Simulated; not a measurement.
Single-point calculation, with input and output: Ti₂₇O₂₈ (charge −1) (part 1 of 4)

System: Ti₂₇O₂₈ (defect cell, 55 atoms in the cell, total charge −1).
Method: DFT PBE, scalar-relativistic, plane waves, PAW, spin-polarised.

The structure derives from an entry of the Crystallography Open Database.

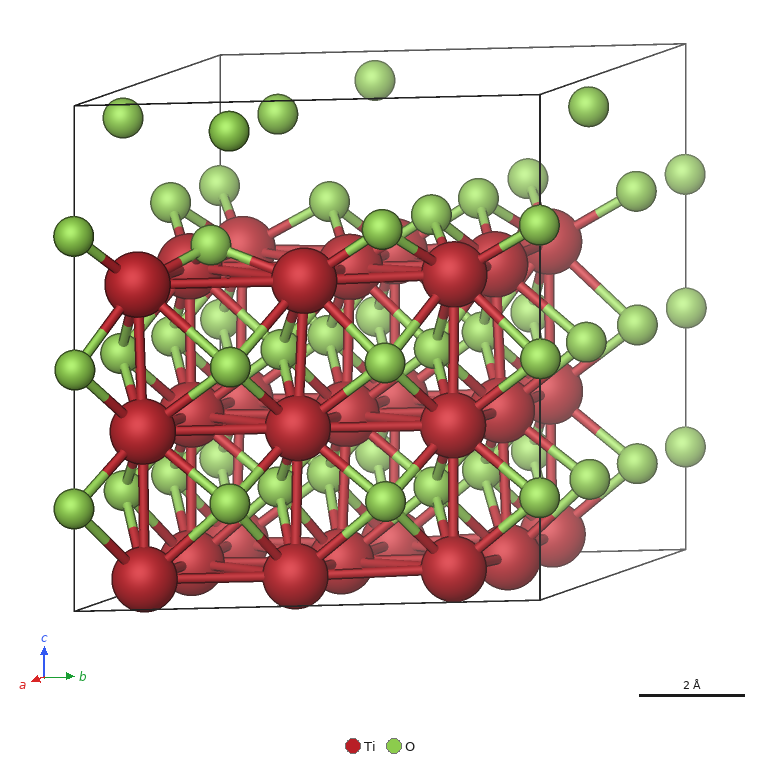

*The structure (ball-and-stick view of the cell of the calculation, seen slightly off an axis). An atom can appear more than once, as a periodic image.*

## Summary

- outcome: converged
- electrons treated: 493
- free energy: −83415.9211 eV
- Fermi energy: 11.914 eV
- gap on the k-point mesh: none (metallic)
- net moment of the cell: 3.61 μB
- integrated absolute moment: 6.38 μB
- largest force (length of the vector): 0.145 eV/Å
- hardware: 8 threads of Arm Neoverse N1, 98 GiB of memory available, shared host
- wall time: 17 min (CPU time 2.2 h)
- peak memory: 8.6 GiB

## Remarks

The cell is charged and computed with a neutralising background, so its energy and pressure depend on the cell and aren't those of a real crystal. The k-point mesh is coarse for a cell of this size, so the results may not be converged.

## Input
```yaml
crystal:
  lattice:
    - [9.093, 0.0, 0.0]
    - [-4.5465, 7.874769, 0.0]
    - [0.0, 0.0, 9.7131]
  atoms:
    - { symbol: Ti, position: [0.2171696174, 0.1015121447, 0.0566301995], spin: 0.47 }
    - { symbol: Ti, position: [0.2225460131, 0.1127613918, 0.3393415112] }
    - { symbol: Ti, position: [0.2246974164, 0.1186366613, 0.6359725413], spin: -0.11 }
    - { symbol: Ti, position: [0.2053370725, 0.4365783526, 0.0455440418], spin: 0.29 }
    - { symbol: Ti, position: [0.2222689395, 0.4451849285, 0.3358839205] }
    - { symbol: Ti, position: [0.236061282, 0.4486416305, 0.6253407874] }
    - { symbol: Ti, position: [0.218411335, 0.7821099014, 0.056512915], spin: 0.4 }
    - { symbol: Ti, position: [0.2225077485, 0.7778154462, 0.3395310594] }
    - { symbol: Ti, position: [0.2301987452, 0.7783204949, 0.6368523578], spin: -0.2 }
    - { symbol: Ti, position: [0.5621013778, 0.114534872, 0.0497076475], spin: 0.11 }
    - { symbol: Ti, position: [0.5558426376, 0.1120417665, 0.3421302735] }
    - { symbol: Ti, position: [0.5394733738, 0.1029160598, 0.6337432389], spin: 0.2 }
    - { symbol: Ti, position: [0.5635057055, 0.436412801, 0.0457654322], spin: 0.29 }
    - { symbol: Ti, position: [0.5553151506, 0.4453204444, 0.336005989] }
    - { symbol: Ti, position: [0.5447332163, 0.4490593551, 0.6254188284] }
    - { symbol: Ti, position: [0.563294226, 0.7941433137, 0.0459230411], spin: 0.29 }
    - { symbol: Ti, position: [0.5555993737, 0.7789320358, 0.3359448815] }
    - { symbol: Ti, position: [0.5461665987, 0.7613965652, 0.6237469641] }
    - { symbol: Ti, position: [0.8848528841, 0.1147244119, 0.0495319913], spin: 0.11 }
    - { symbol: Ti, position: [0.8884240271, 0.1120564704, 0.341950641] }
    - { symbol: Ti, position: [0.8944533705, 0.1027585084, 0.6333977846] }
    - { symbol: Ti, position: [0.8856430612, 0.4387511058, 0.0485538774], spin: 0.14 }
    - { symbol: Ti, position: [0.8886319696, 0.444840012, 0.3414958072] }
    - { symbol: Ti, position: [0.8944261531, 0.4603455672, 0.6331429646], spin: -0.14 }
    - { symbol: Ti, position: [0.8970627581, 0.7823927907, 0.0564107167], spin: 0.42 }
    - { symbol: Ti, position: [0.8875766925, 0.7778480218, 0.3395114593] }
    - { symbol: Ti, position: [0.8786352151, 0.777783075, 0.636893273], spin: -0.2 }
    - { symbol: O, position: [0.0007527387, -0.0006450887, 0.2027177907] }
    - { symbol: O, position: [-0.0010810353, 0.0006987165, 0.4772344358] }
    - { symbol: O, position: [-0.0027888116, -0.0023099057, 0.7414641302] }
    - { symbol: O, position: [-0.0017223582, 0.3332484573, 0.2052816428] }
    - { symbol: O, position: [0.0073342234, 0.3372515595, 0.476274782] }
    - { symbol: O, position: [-0.0008025518, 0.3321250432, 0.9422104014] }
    - { symbol: O, position: [0.0003637549, 0.6683808554, 0.2025264052] }
    - { symbol: O, position: [-0.0003761124, 0.6669986385, 0.4765356975] }
    - { symbol: O, position: [-0.0049925582, 0.6594304127, 0.7402624434] }
    - { symbol: O, position: [0.331090114, -0.0006139937, 0.2028200629] }
    - { symbol: O, position: [0.333753834, 0.0004827625, 0.4773349928] }
    - { symbol: O, position: [0.3315054382, -0.0025660371, 0.7414784313] }
    - { symbol: O, position: [0.3333595485, 0.3342853199, 0.1981963959] }
    - { symbol: O, position: [0.3338488549, 0.335528673, 0.4715279639] }
    - { symbol: O, position: [0.3357582964, 0.3398902601, 0.7362661645] }
    - { symbol: O, position: [0.3331083901, 0.6674828256, 0.1980311205] }
    - { symbol: O, position: [0.3354298177, 0.6676235807, 0.4709861724] }
    - { symbol: O, position: [0.3321804967, 0.6586661742, 0.7351405337] }
    - { symbol: O, position: [0.6674461534, 0.0027454479, 0.2055384799] }
    - { symbol: O, position: [0.6630757841, -0.0060519149, 0.4765029473] }
    - { symbol: O, position: [0.6663629187, 7.45514e-05, 0.9423077043] }
    - { symbol: O, position: [0.66722795, 0.3332159063, 0.2054795628] }
    - { symbol: O, position: [0.6626425362, 0.3377368168, 0.4766011638] }
    - { symbol: O, position: [0.6654080318, 0.3321373624, 0.9423594288], spin: 0.2 }
    - { symbol: O, position: [0.6664977368, 0.6674669188, 0.198110636] }
    - { symbol: O, position: [0.664572658, 0.6677563792, 0.4712766046] }
    - { symbol: O, position: [0.6571898864, 0.6594700664, 0.7354828197] }
    - { symbol: O, position: [0.777553222, 0.2234189995, 0.6973553299], spin: 0.2 }
magnetization:
  spin_polarized: true
total_charge: -1
basis:
  ecutwfc: 420
  fft_grid_basis: typed
kpoints:
  mp_grid: { grid: [3, 3, 1] }
hamiltonian:
  xc: pbe
  pseudopotentials: { kind: paw }
scf:
  occupations: { method: gaussian, width: 0.05 }
output:
  forces: true
  stress: false
  eigenvalues: true
  bader: true
  write_density: true
  volumetric_format: npy
  populations: true
```

Launched with:
```bash
dft run input.yaml --threads 8 --pin off --max-ram 16384MiB --backend cpu --events-out ev --progress --plain --runs-dir out
```

## What the program printed
```
Engine: dft, aarch64-unknown-linux-gnu
Pseudopotentials: kind: paw
Pseudopotential: Ti, paw, valence charge 12, recommended cutoff 420 eV (normal), Ti.paw
Pseudopotential: O, paw, valence charge 6, recommended cutoff 420 eV (normal), O.paw
Functional definition: PBE
  parameter kappa = 0.804
  parameter beta = 0.06672455060314922
  exchange = pbe_x(kappa = kappa, mu = beta*pi^2/3)
  correlation = pbe_c(beta = beta)
Crystal: 55 atoms, lattice volume = 695.509 Å³
Basis set: ecut = 420 eV, 13581 PW (Γ), exchange–correlation on 128×128×144 points (8 copies of the dense FFT grid, shifted against one another)
Bands: 304, of which v1, the nominal top of the filled ones, is band 247 counted from 1 (246 counted from 0)
Symmetry: 1 space group operations
Space group: P1 (ITA 1), of the structure as read, at distance tolerance 8.9e-5 Å
Magnetic group: BNS 1.1 (UNI 1), of the structure as read, at distance tolerance 8.9e-5 Å
k-points: 5 of 9 (time reversal used)
Non-local potential: Ti, projectors of the file, l = 0: 3, l = 1: 2, l = 2: 3, l = 3: 1
Non-local potential: O, projectors of the file, l = 0: 2, l = 1: 2, l = 2: 1
PAW form: soft (Blöchl's): semilocal exchange-correlation on the pseudo side does not see the compensation charge
PAW one-centre angular grid: Ti, 590 points (default); XC on 64 Gauss nodes
PAW one-centre angular grid: O, 110 points (default); XC on 64 Gauss nodes
Initial density: superposition of atomic densities (chi_scale 0.1, normalization cell, long waves kept (reshape's long-wave potential 0.67 eV rms))
Starting moments: Σ|m| = 3.77 μB on 16 of 55 sites
Initial wavefunctions: pseudopotential atomic-orbital guess
Functional: x = pbe(κ = 0.804, μ = 0.2195149727645171), c = pbe(β = 0.06672455060314922)
```
